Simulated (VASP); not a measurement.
# Interstitial B in a supercell of Ta2N, part 3 of 5

Aim: the formation energy and local structure of interstitial B in Ta2N. The start is a computed cell from the Materials Project.

VASP 6.6.1, plane waves and PAW; the level of theory is named at each step.

So far. Step 2 (Relaxing the host crystal): The run ended after 6 ionic steps, 0.004 eV below its first step, once forces and stress met EDIFFG = -0.02. Step 3 (The perfect supercell): The host is treated as a metal, as its relaxation found a gap under 0.3 eV or none, and only the neutral defect is run.

## 4. Reference B

This step: PBE; plane waves and PAW (B) (VASP 6.6.1).

System of this step: B. It takes space group R-3m (No. 166, trigonal). The conventional cell has a = 4.898 Å, b = 4.898 Å, c = 12.524 Å, α = 90.00°, β = 90.00°, γ = 120.00°. B has 6 B at 1.67 to 1.80 Å nearest. Nearest to B lie 5 B at 1.77 to 1.80 Å.

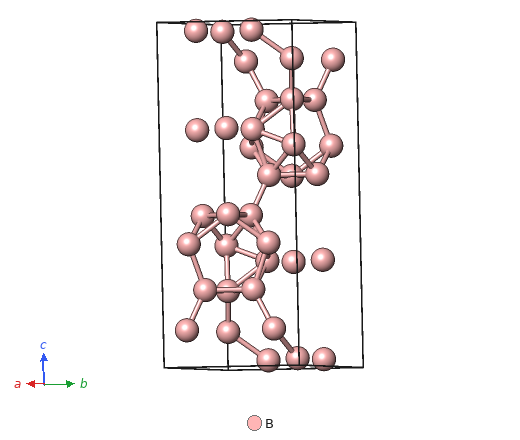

The cell of this step (boron pink). Bonds to atoms that aren't drawn are left out.

The reference for B is its crystal, relaxed at the cutoff of the large cell.

INCAR

```
SYSTEM = B
PREC = Normal
ENCUT = 400
EDIFF = 1E-05
NELM = 120
ISMEAR = 0
SIGMA = 0.1
LREAL = Auto
ALGO = Fast
GGA = PE
NBANDS = 30
LORBIT = 11
LWAVE = .FALSE.
LCHARG = .FALSE.
KPAR = 4
LASPH = .TRUE.
IBRION = 2
NSW = 25
ISIF = 3
EDIFFG = -0.02
POTIM = 0.4
```

POSCAR

```
B
1.0
    2.4491963929      1.4140441968      4.1747204365
   -2.4491963929      1.4140441968      4.1747204365
    0.0000000000     -2.8280883935      4.1747204365
B
12
Direct
    0.0099700400      0.6542851200      0.0099700400
    0.0099700400      0.0099700400      0.6542851200
    0.6542851200      0.0099700400      0.0099700400
    0.3457148800      0.9900299600      0.9900299600
    0.9900299600      0.3457148800      0.9900299600
    0.9900299600      0.9900299600      0.3457148800
    0.2205655700      0.6316348300      0.2205655700
    0.2205655700      0.2205655700      0.6316348300
    0.6316348300      0.2205655700      0.2205655700
    0.3683651700      0.7794344300      0.7794344300
    0.7794344300      0.3683651700      0.7794344300
    0.7794344300      0.7794344300      0.3683651700
```

KPOINTS

```
Automatic mesh
0
Gamma
7 7 7
0 0 0
```

The projector-augmented-wave data sets are B (PBE family, release 64).

Launch:

```console
$ mpirun -np 4 vasp_std
```

The program printed:

```text
[banner, memory and clock lines left out]
running    4 mpi-ranks, on    1 nodes
 distrk:  each k-point on    1 cores,    4 groups
 distr:  one band on    1 cores,    1 groups

 POSCAR found type information on POSCAR B
 POSCAR found :  1 types and      12 ions
 LDA part: xc-table for (Slater+PW92), standard interpolation
 POSCAR, INCAR and KPOINTS ok, starting setup
 FFT: planning ... GRIDC
 FFT: planning ... GRID_SOFT
 FFT: planning ... GRID
 WAVECAR not read
 entering main loop
       N       E                     dE             d eps       ncg     rms          rms(c)
DAV:   1     0.473049534539E+02    0.47305E+02   -0.14242E+04  2640   0.893E+02
DAV:   2    -0.807856697844E+02   -0.12809E+03   -0.12229E+03  3356   0.188E+02
DAV:   3    -0.851158936210E+02   -0.43302E+01   -0.42970E+01  3472   0.314E+01
DAV:   4    -0.851459488949E+02   -0.30055E-01   -0.30026E-01  3450   0.274E+00
DAV:   5    -0.851462646584E+02   -0.31576E-03   -0.31573E-03  3420   0.273E-01    0.112E+01
RMM:   6    -0.812910784724E+02    0.38552E+01   -0.39885E+00  2640   0.705E+00    0.624E+00
RMM:   7    -0.804967867468E+02    0.79429E+00   -0.27221E+00  2640   0.594E+00    0.198E+00
RMM:   8    -0.804604935834E+02    0.36293E-01   -0.24959E-01  2640   0.232E+00    0.407E-01
RMM:   9    -0.804533744392E+02    0.71191E-02   -0.71521E-02  2643   0.986E-01    0.190E-01
RMM:  10    -0.804526880867E+02    0.68635E-03   -0.77324E-03  2640   0.409E-01    0.488E-02
RMM:  11    -0.804527679893E+02   -0.79903E-04   -0.10871E-03  2642   0.141E-01    0.208E-02
RMM:  12    -0.804527965642E+02   -0.28575E-04   -0.11592E-04  2564   0.475E-02    0.811E-03
RMM:  13    -0.804527970450E+02   -0.48086E-06   -0.32726E-05  2115   0.205E-02
   1 F= -.80452797E+02 E0= -.80452797E+02  d E =-.804528E+02
 curvature:   0.00 expect dE= 0.000E+00 dE for cont linesearch  0.000E+00
 trial: gam= 0.00000 g(F)=  0.439E-02 g(S)=  0.250E-02 ort = 0.000E+00 (trialstep = 0.100E+01)
 search vector abs. value=  0.689E-02
 bond charge predicted
       N       E                     dE             d eps       ncg     rms          rms(c)
DAV:   1    -0.804545448988E+02   -0.17483E-02   -0.17608E-01  3184   0.227E+00    0.131E-01
RMM:   2    -0.804545848633E+02   -0.39965E-04   -0.42072E-03  2640   0.344E-01    0.799E-02
RMM:   3    -0.804545180845E+02    0.66779E-04   -0.55533E-04  2640   0.114E-01    0.222E-02
RMM:   4    -0.804545155228E+02    0.25617E-05   -0.55590E-05  2448   0.367E-02
   2 F= -.80454516E+02 E0= -.80454516E+02  d E =-.171848E-02
[...]
3 F= -.80455069E+02 E0= -.80455069E+02  d E =-.227176E-02
 curvature:  -0.34 expect dE=-0.142E-03 dE for cont linesearch -0.240E-07
 trial: gam= 0.05772 g(F)=  0.190E-03 g(S)=  0.230E-03 ort = 0.221E-04 (trialstep = 0.933E+00)
 search vector abs. value=  0.445E-03
 bond charge predicted
       N       E                     dE             d eps       ncg     rms          rms(c)
DAV:   1    -0.804553612517E+02   -0.28945E-03   -0.99995E-03  3072   0.530E-01    0.360E-02
RMM:   2    -0.804553106008E+02    0.50651E-04   -0.26909E-04  2640   0.908E-02    0.178E-02
RMM:   3    -0.804553026366E+02    0.79643E-05   -0.64355E-05  2608   0.335E-02
   4 F= -.80455303E+02 E0= -.80455303E+02  d E =-.233831E-03
 trial-energy change:   -0.000234  1 .order   -0.000236   -0.000393   -0.000079
 step:   1.1688(harm=  1.1688)  dis= 0.00113  next Energy=   -80.455315 (dE=-0.246E-03)
 reached required accuracy - stopping structural energy minimisation
```

Elapsed: 35 s, on 4 MPI ranks of Intel Xeon Platinum 8259CL at 2.50GHz (Skylake/Cascade Lake), shared host; peak memory 0.73 GiB; 2.2 min of CPU time.

Parts of OUTCAR (step 4):

```text
  LATTYP: Found a trigonal (rhomboedric) cell.
 ALAT       =     5.0424572070
 COS(alpha) =     0.5281621509

The static configuration has the point symmetry D_3d.

 Found     44 irreducible k-points:

   k-points           NKPTS =     44   k-points in BZ     NKDIM =     44   number of bands    NBANDS=     30

   dimension x,y,z NGX =    28 NGY =   28 NGZ =   28
   dimension x,y,z NGXF=    56 NGYF=   56 NGZF=   56

   ENCUT  =  400.0 eV  29.40 Ry    5.42 a.u.   8.22  8.22  8.22*2*pi/ulx,y,z

   NELECT =      36.0000    total number of electrons

 E-fermi :   6.3091

 k-point     1 :       0.0000    0.0000    0.0000
  band No.  band energies     occupation
    ...
     14       1.4747      2.00000
     15       4.5287      2.00000
     16       5.0642      2.00000
     17       5.0642      2.00000
     18       5.5466      2.00000
     19       7.4037      0.00000
     20      10.4374      0.00000
     21      10.4374      0.00000
     22      10.6288      0.00000
     23      10.6288      0.00000
    ...

 k-point     2 :       0.1429    0.0000    0.0000
  band No.  band energies     occupation
    ...
     14       2.0304      2.00000
     15       4.3245      2.00000
     16       4.7509      2.00000
     17       4.7612      2.00000
     18       5.2300      2.00000
     19       7.5851      0.00000
     20       9.5314      0.00000
     21       9.9180      0.00000
     22      11.1967      0.00000
     23      11.5424      0.00000
    ...

  Total       -0.0653904     -0.0653904      0.0070115      0.0000000      0.0000000      0.0000000
  in kB       -1.2045229     -1.2045229      0.1291557      0.0000000      0.0000000      0.0000000
  external PRESSURE =      -0.7599634 kB  Pullay stress =       0.0000000 kB

  energy-cutoff  :      400.00
  volume of cell :       86.98
      direct lattice vectors                 reciprocal lattice vectors
     2.450389233  1.414732883  4.181660162     0.204049215  0.117807869  0.079713157
    -2.450389233  1.414732883  4.181660162    -0.204049215  0.117807869  0.079713157
    -0.000000000 -2.829465767  4.181660162     0.000000000 -0.235615739  0.079713157

 POSITION                                       TOTAL-FORCE (eV/Angst)
 -----------------------------------------------------------------------------------
     -1.57785      0.91097      2.82072         0.011877     -0.006857     -0.006541
     -0.00000     -1.82195      2.82072         0.000000      0.013715     -0.006541
      1.57785      0.91097      2.82072        -0.011877     -0.006857     -0.006541
     -1.57785     -0.91097      9.72426         0.011877      0.006857      0.006541
      1.57785     -0.91097      9.72426        -0.011877      0.006857      0.006541
     -0.00000      1.82195      9.72426         0.000000     -0.013715      0.006541
     -1.00381      0.57955      4.48594         0.002978     -0.001720     -0.005282
     -0.00000     -1.15910      4.48594         0.000000      0.003439     -0.005282
      1.00381      0.57955      4.48594        -0.002978     -0.001720     -0.005282
     -1.00381     -0.57955      8.05904         0.002978      0.001720      0.005282
      1.00381     -0.57955      8.05904        -0.002978      0.001720      0.005282
     -0.00000      1.15910      8.05904         0.000000     -0.003439      0.005282
 -----------------------------------------------------------------------------------
    total drift:                               -0.000000     -0.000000      0.000000

  FREE ENERGIE OF THE ION-ELECTRON SYSTEM (eV)
  ---------------------------------------------------
  free  energy   TOTEN  =       -80.4553026366 eV

  energy  without entropy=      -80.4553026366  energy(sigma->0) =      -80.45530264

 total charge
# of ion       s       p       d       tot
------------------------------------------
    1        0.707   1.399   0.000   2.106
    2        0.707   1.399   0.000   2.106
    3        0.707   1.399   0.000   2.106
    4        0.707   1.399   0.000   2.106
    5        0.707   1.399   0.000   2.106
    6        0.707   1.399   0.000   2.106
    7        0.658   1.288   0.000   1.946
    8        0.658   1.288   0.000   1.946
    9        0.658   1.288   0.000   1.946
   10        0.658   1.288   0.000   1.946
   11        0.658   1.288   0.000   1.946
   12        0.658   1.288   0.000   1.946
--------------------------------------------------
tot          8.191  16.120   0.000  24.310

[... 2 parts as in an earlier step ...]

[... 7 further parts left out ...]
```

The gap is read on the k-mesh alone, so it is an upper bound where the band edges lie off the mesh.

The steps of the relaxation:

```
step  energy less that of the first step (eV)  largest force (eV/Å)  pressure (GPa)  volume (Å³)
   1                                   0.0000                0.1333            0.93        86.75
   2                                  -0.0017                0.0562           -0.68        87.17
   3                                  -0.0023                0.0252           -0.17        87.03
   4                                  -0.0025                0.0152           -0.08        86.98
```

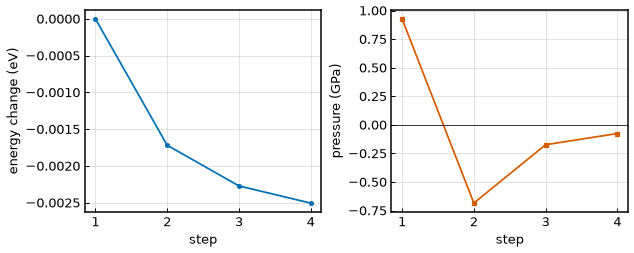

Energy and pressure along the relaxation.

```csv
"conventional cell, symmetrised",before,after,change
a (Å),4.898,4.901,+0.0 %
b (Å),4.898,4.901,+0.0 %
c (Å),12.524,12.545,+0.2 %
volume (Å³/atom),7.23,7.25,+0.3 %
```

The relaxed structure:

```xyz
12
Lattice="2.4504 1.4147 4.1817 -2.4504 1.4147 4.1817 0.0000 -2.8295 4.1817" Properties=species:S:1:pos:R:3 pbc="T T T"
B    -1.5779    0.9110    2.8207
B     0.0000   -1.8219    2.8207
B     1.5779    0.9110    2.8207
B    -1.5779   -0.9110    9.7243
B     1.5779   -0.9110    9.7243
B     0.0000    1.8219    9.7243
B    -1.0038    0.5796    4.4859
B     0.0000   -1.1591    4.4859
B     1.0038    0.5796    4.4859
B    -1.0038   -0.5796    8.0590
B     1.0038   -0.5796    8.0590
B     0.0000    1.1591    8.0590
```

This step gave:

* electronic cycles: 23
* electrons: 36
* free energy (TOTEN): -80.4553 eV
* Fermi energy: 6.309 eV
* metallic: no
* gap on the k-mesh: 1.467 eV
* least direct gap on the k-mesh: 1.849 eV

The run ended after 4 ionic steps, 0.003 eV below its first step, once forces and stress met EDIFFG = -0.02.

Energy at zero smearing: -80.45530 eV.

## 5. Relaxing the atoms

This step: PBE; plane waves and PAW (N) (VASP 6.6.1).

System of this step: N2. The cell holds 2 atoms: 2 N. Its edges and angles: a = 11.000 Å, b = 11.500 Å, c = 14.000 Å, α = 90.0°, β = 90.0°, γ = 90.0°. Vacuum lies along a, b and c.

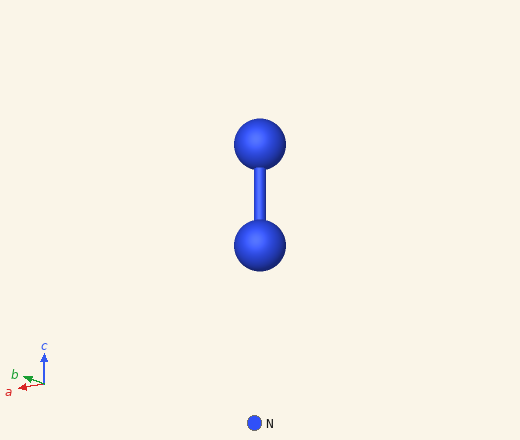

The cell of this step (nitrogen blue).

N is not exchanged here; its energy serves the host's formation enthalpy.

INCAR

```
SYSTEM = N
PREC = Normal
ENCUT = 400
EDIFF = 1E-05
NELM = 120
ISMEAR = 0
SIGMA = 0.01
LREAL = Auto
ALGO = Fast
GGA = PE
NBANDS = 11
LORBIT = 11
LWAVE = .FALSE.
LCHARG = .FALSE.
NCORE = 4
LASPH = .TRUE.
IBRION = 2
NSW = 20
ISIF = 2
EDIFFG = -0.03
POTIM = 0.4
MAXMIX = 40
ISYM = 0
```

POSCAR

```
N
1.0
   11.0000000000      0.0000000000      0.0000000000
    0.0000000000     11.5000000000      0.0000000000
    0.0000000000      0.0000000000     14.0000000000
N
2
Direct
    0.5000000000      0.5000000000      0.4607142900
    0.5000000000      0.5000000000      0.5392857100
```

KPOINTS

```
Automatic mesh
0
Gamma
1 1 1
0 0 0
```

Potentials, in the order of the species: N (PBE family, release 64).

Launch:

```console
$ mpirun -np 4 vasp_gam
```

The program printed:

```text
[banner, memory and clock lines left out]
running    4 mpi-ranks, on    1 nodes
 distrk:  each k-point on    4 cores,    1 groups
 distr:  one band on    4 cores,    1 groups

 POSCAR found type information on POSCAR N
 POSCAR found :  1 types and       2 ions
|                                                                             |
|               ----> ADVICE to this user running VASP <----                  |
|                                                                             |
|     You have a (more or less) 'small supercell' and for smaller cells       |
|     it is recommended to use the reciprocal-space projection scheme!        |
|     The real-space optimization is not efficient for small cells and it     |
|     is also less accurate ...                                               |
|     Therefore, set LREAL=.FALSE. in the INCAR file.                         |
|                                                                             |

 LDA part: xc-table for (Slater+PW92), standard interpolation
 POSCAR, INCAR and KPOINTS ok, starting setup
 FFT: planning ... GRIDC
 FFT: planning ... GRID_SOFT
 FFT: planning ... GRID
 WAVECAR not read
 entering main loop
       N       E                     dE             d eps       ncg     rms          rms(c)
DAV:   1     0.100293102765E+03    0.10029E+03   -0.21288E+03    30   0.391E+02
DAV:   2     0.123954945239E+02   -0.87898E+02   -0.87653E+02    44   0.740E+01
DAV:   3    -0.154169259291E+02   -0.27812E+02   -0.27793E+02    28   0.765E+01
DAV:   4    -0.174750083209E+02   -0.20581E+01   -0.20563E+01    41   0.263E+01
DAV:   5    -0.174769649845E+02   -0.19567E-02   -0.19566E-02    28   0.782E-01    0.804E+00
RMM:   6    -0.167618674970E+02    0.71510E+00   -0.88830E-01    22   0.603E+00    0.457E+00
RMM:   7    -0.166079103270E+02    0.15396E+00   -0.11979E+00    22   0.673E+00    0.118E+00
RMM:   8    -0.166042260832E+02    0.36842E-02   -0.21533E-01    22   0.327E+00    0.505E-01
RMM:   9    -0.165963736871E+02    0.78524E-02   -0.25764E-02    22   0.120E+00    0.638E-02
RMM:  10    -0.165983668063E+02   -0.19931E-02   -0.92650E-03    22   0.581E-01    0.121E-01
RMM:  11    -0.165992294976E+02   -0.86269E-03   -0.15995E-03    22   0.295E-01    0.198E-02
RMM:  12    -0.165995140366E+02   -0.28454E-03   -0.16074E-04    22   0.850E-02    0.147E-02
RMM:  13    -0.166005020135E+02   -0.98798E-03   -0.15860E-04    21   0.622E-02    0.689E-03
RMM:  14    -0.166007729497E+02   -0.27094E-03   -0.11607E-04    21   0.386E-02    0.513E-03
RMM:  15    -0.166010904238E+02   -0.31747E-03   -0.81501E-05    21   0.452E-02    0.155E-02
RMM:  16    -0.166011193106E+02   -0.28887E-04   -0.25112E-05    18   0.285E-02    0.511E-03
RMM:  17    -0.166011675604E+02   -0.48250E-04   -0.17423E-05    18   0.243E-02    0.449E-03
RMM:  18    -0.166011787030E+02   -0.11143E-04   -0.17026E-06    17   0.846E-03    0.480E-03
RMM:  19    -0.166011845952E+02   -0.58923E-05   -0.14710E-06    17   0.765E-03
   1 F= -.16601185E+02 E0= -.16601185E+02  d E =-.166012E+02
 curvature:   0.00 expect dE= 0.000E+00 dE for cont linesearch  0.000E+00
 trial: gam= 0.00000 g(F)=  0.599E+00 g(S)=  0.000E+00 ort = 0.000E+00 (trialstep = 0.100E+01)
 search vector abs. value=  0.599E+00
 bond charge predicted
       N       E                     dE             d eps       ncg     rms          rms(c)
DAV:   1    -0.150272867521E+02    0.15739E+01   -0.11817E+02    22   0.868E+01    0.428E+00
RMM:   2    -0.148286432152E+02    0.19864E+00   -0.10768E+00    22   0.825E+00    0.198E+00
RMM:   3    -0.148550985479E+02   -0.26455E-01   -0.17949E-01    22   0.336E+00    0.237E+00
RMM:   4    -0.147821416622E+02    0.72957E-01   -0.47726E-01    22   0.438E+00    0.421E-01
RMM:   5    -0.147928880403E+02   -0.10746E-01   -0.80521E-02    22   0.194E+00    0.172E-01
RMM:   6    -0.147974206105E+02   -0.45326E-02   -0.36959E-02    22   0.112E+00    0.124E-01
RMM:   7    -0.147981240261E+02   -0.70342E-03   -0.38726E-03    22   0.435E-01    0.513E-02
RMM:   8    -0.147985441071E+02   -0.42008E-03   -0.13881E-03    23   0.172E-01    0.639E-02
RMM:   9    -0.147985815620E+02   -0.37455E-04   -0.10226E-04    22   0.678E-02    0.441E-02
RMM:  10    -0.147986561258E+02   -0.74564E-04   -0.20225E-04    22   0.828E-02    0.106E-02
RMM:  11    -0.147987433455E+02   -0.87220E-04   -0.31824E-05    20   0.339E-02    0.243E-03
RMM:  12    -0.147987580810E+02   -0.14736E-04   -0.87496E-06    17   0.164E-02    0.460E-03
RMM:  13    -0.147987745012E+02   -0.16420E-04   -0.11215E-05    17   0.207E-02    0.444E-03
RMM:  14    -0.147987780011E+02   -0.34999E-05   -0.48949E-06    17   0.136E-02
   2 F= -.14798778E+02 E0= -.14798778E+02  d E =0.180241E+01
[...]
3 F= -.16624447E+02 E0= -.16624447E+02  d E =-.232629E-01
[...]
4 F= -.16624699E+02 E0= -.16624699E+02  d E =-.235148E-01
 curvature:  -0.04 expect dE=-0.410E-05 dE for cont linesearch -0.410E-05
 ZBRENT: interpolating
 opt :   0.0793  next Energy=   -16.624704 (dE=-0.235E-01)
 bond charge predicted
       N       E                     dE             d eps       ncg     rms          rms(c)
DAV:   1    -0.166246994194E+02   -0.38800E-05   -0.30681E-04    22   0.145E-01    0.101E-02
RMM:   2    -0.166246965863E+02    0.28332E-05   -0.14895E-05    17   0.251E-02
   5 F= -.16624697E+02 E0= -.16624697E+02  d E =-.235120E-01
 curvature:  -0.05 expect dE=-0.260E-05 dE for cont linesearch -0.260E-05
 trial: gam=-0.00953 g(F)=  0.555E-04 g(S)=  0.000E+00 ort = 0.577E-02 (trialstep = 0.816E+00)
 search vector abs. value=  0.524E-08
 reached required accuracy - stopping structural energy minimisation
```

Wall time 19 s (4 MPI ranks); peak memory 0.86 GiB; 72 s of CPU time.

Parts of OUTCAR (step 5):

```text
   k-points           NKPTS =      1   k-points in BZ     NKDIM =      1   number of bands    NBANDS=     11

   ENCUT  =  400.0 eV  29.40 Ry    5.42 a.u.  17.94 18.75 22.83*2*pi/ulx,y,z

   NELECT =      10.0000    total number of electrons

 E-fermi : -10.0575

 k-point     1 :       0.0000    0.0000    0.0000
  band No.  band energies     occupation
      1     -28.0856      2.00000
      2     -13.5228      2.00000
      3     -11.4466      2.00000
      4     -11.4456      2.00000
      5     -10.1176      2.00000
      6      -2.1005      0.00000
      7      -2.0995      0.00000
      8      -0.1861      0.00000
      9       0.5838      0.00000
     10       0.6215      0.00000
    ...

  Total       -1.0435699     -1.0054026     -1.1981599      0.0000055     -0.0000001      0.0000095
  in kB       -0.9440904     -0.9095615     -1.0839439      0.0000050     -0.0000001      0.0000086
  external PRESSURE =      -0.9791986 kB  Pullay stress =       0.0000000 kB

 POSITION                                       TOTAL-FORCE (eV/Angst)
 -----------------------------------------------------------------------------------
      5.50000      5.75000      6.44147         0.000003      0.000001     -0.026811
      5.50000      5.75000      7.55853        -0.000003     -0.000001      0.026811
 -----------------------------------------------------------------------------------
    total drift:                               -0.000001     -0.000002      0.000014

  FREE ENERGIE OF THE ION-ELECTRON SYSTEM (eV)
  ---------------------------------------------------
  free  energy   TOTEN  =       -16.6246965863 eV

  energy  without entropy=      -16.6246965863  energy(sigma->0) =      -16.62469659

[... 1 part as in an earlier step ...]

[... 7 further parts left out ...]
```

CONTCAR:

```
N
   1.00000000000000
    11.0000000000000000    0.0000000000000000    0.0000000000000000
     0.0000000000000000   11.5000000000000000    0.0000000000000000
     0.0000000000000000    0.0000000000000000   14.0000000000000000
  N
     2
Direct
     0.4999999990536986    0.5000000010478626    0.4601051404317317
     0.5000000009463014    0.4999999989521375    0.5398948595682682
```

The steps of the relaxation:

| step | energy less that of the first step (eV) | largest force (eV/Å) |
| --- | --- | --- |
| 1 | 0.0000 | 2.7863 |
| 2 | 1.8024 | 14.2906 |
| 3 | -0.0233 | 0.2640 |
| 4 | -0.0235 | 0.0362 |
| 5 | -0.0235 | 0.0268 |

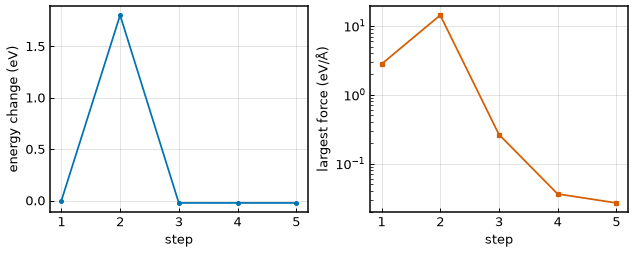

Energy and largest force along the relaxation.

Final coordinates:

```xyz
2
Lattice="11.0000 0.0000 0.0000 0.0000 11.5000 0.0000 0.0000 0.0000 14.0000" Properties=species:S:1:pos:R:3
N     5.5000    5.7500    6.4415
N     5.5000    5.7500    7.5585
```

This step gave:

```
electronic cycles                                     : 48
electrons                                             : 10
free energy (TOTEN)                                   : -16.62 eV
gap between the highest filled and lowest empty level : 8.017 eV
```

The run ended after 5 ionic steps, 0.024 eV below its first step, once the forces on the free atoms met EDIFFG = -0.03.

Energy at zero smearing: -16.62470 eV.

(Part 3 of 5 ends here.)

[Lines on the potential files, build, host, timing and source positions are cut from VASP's logs without a mark.]

[Logs are printed without paths, hosts, clocks, repeated set-up lines and the standing remarks that a program may print on its own settings, such as how far it seeks lower states.]

[Hosts, paths, dates, database ids (printed as entryN), source tags and the programs' standing remarks are cut or masked in the printed files.]

[Runs that stopped without an error message from VASP are left out.]

[In band tables of VASP the shares of atoms and orbitals are scaled to a sum of 1 inside the atoms' spheres.]
